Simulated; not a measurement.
# How the atoms sit in CdTe

CdTe (space group P6₃mc, No. 186), a = 4.524 Å and c = 7.428 Å. The picture shows the structure after relaxing cell and atoms with LDA.

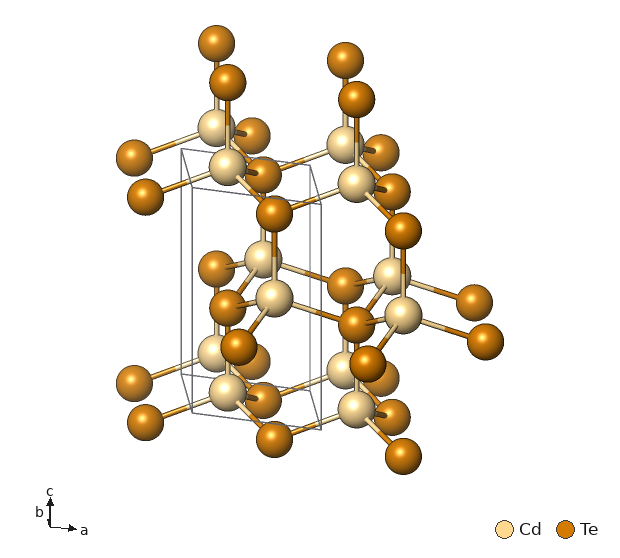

Thin lines mark the conventional cell. Atoms beyond the cell are drawn where they complete the neighbours of those inside.

Around each Cd lie four Te, at the corners of a regular tetrahedron, 2.77–2.78 Å away. The CdTe₄ tetrahedra share corners with one another. Each Te is bound to four Cd. The bonds link all atoms into one three-dimensional net.

With 2 formula units in a cell of 131.7 Å³ the density is 6.05 g/cm³.

The run (cell relaxation, LDA, CdTe, 4 atoms, k-mesh 9×9×6, cutoff 420 eV) took 2.4 min on 2 threads of Arm Neoverse N1, shared host.
